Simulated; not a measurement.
# Atoms in PbO₂

PbO₂ (space group I4₁/acd, No. 142), a = 5.378 Å and c = 10.646 Å. The picture shows the structure after relaxing cell and atoms with PBEsol.

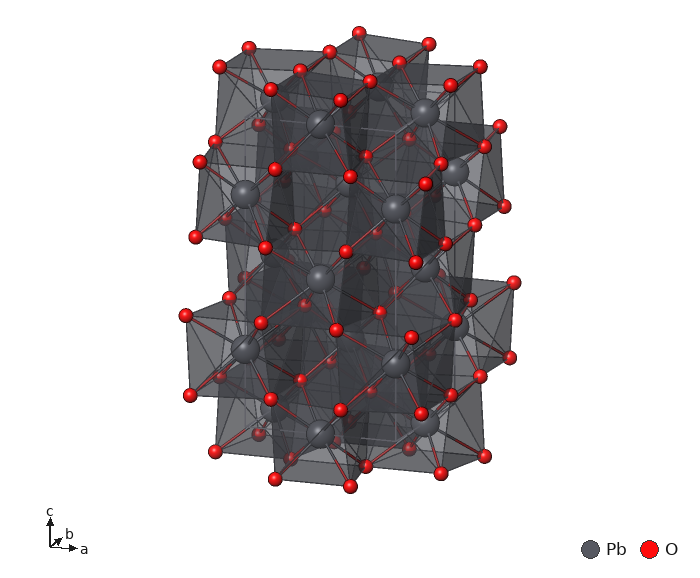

The Pb atoms sit inside the shaded polyhedra. Thin lines mark the conventional cell. Atoms beyond the cell are drawn where they complete the neighbours of those inside.

Around each Pb lie eight O, at the corners of a distorted cube, four at 2.18 Å and four at 2.47 Å. The PbO₈ cubes share edges with one another. Each O is bound to four Pb. Taken together, the bonds run through the whole crystal in three dimensions.

The conventional cell holds 8 formula units in 307.9 Å³, which makes a density of 10.32 g/cm³.

Cost of the run (cell relaxation, PBEsol, PbO2, 12 atoms, k-mesh 10×10×10, cutoff 420 eV): 50 s of wall time on 4 threads of Arm Neoverse V1, shared host.
